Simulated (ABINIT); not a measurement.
# Electron bands of BeS

BeS (space group F4̄3m, No. 216), with a = 4.850 Å. These bands were taken from a PBE calculation by ABINIT (a plane-wave cutoff of 1034 eV). Dots are the computed points. Zero is the top of the valence band.

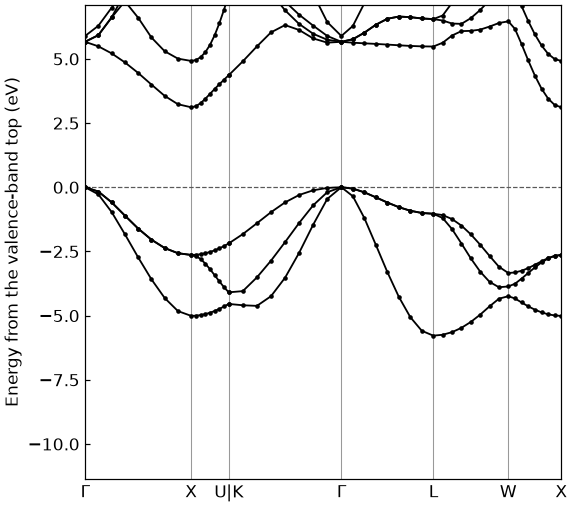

Along this path the valence-band top lies at Γ and the conduction-band bottom at X. That makes an indirect gap of 3.11 eV. Vertical transitions start at 5.66 eV, between Γ and X (about 13 % of the way from Γ). The top valence bands (3 of them) reach down to −5.8 eV. PBE as a rule gives too small a gap, so the measured one is probably larger.

| point | highest filled (eV) | lowest empty (eV) | difference (eV) |
| --- | --- | --- | --- |
| Γ | 0.00 | 5.66 | 5.66 |
| X | −2.64 | 3.11 | 5.75 |
| U | −2.19 | 4.36 | 6.55 |
| K | −2.19 | 4.36 | 6.55 |
| L | −1.03 | 5.48 | 6.51 |
| W | −3.34 | 6.46 | 9.80 |

Wall times in the study that this comes from, which may hold more runs than are used here (ABINIT, PBE, BeS, 2 atoms, cutoff 38 Ha), all on 4 MPI ranks of Arm Neoverse V1, shared host:

| run | k-mesh | wall time |
| --- | --- | --- |
| SCF | 8×8×8 | 6.9 s |
| bands | – | 6.1 s |

Each time is that of one step. Some steps read the files of earlier runs, which need not all be listed here.
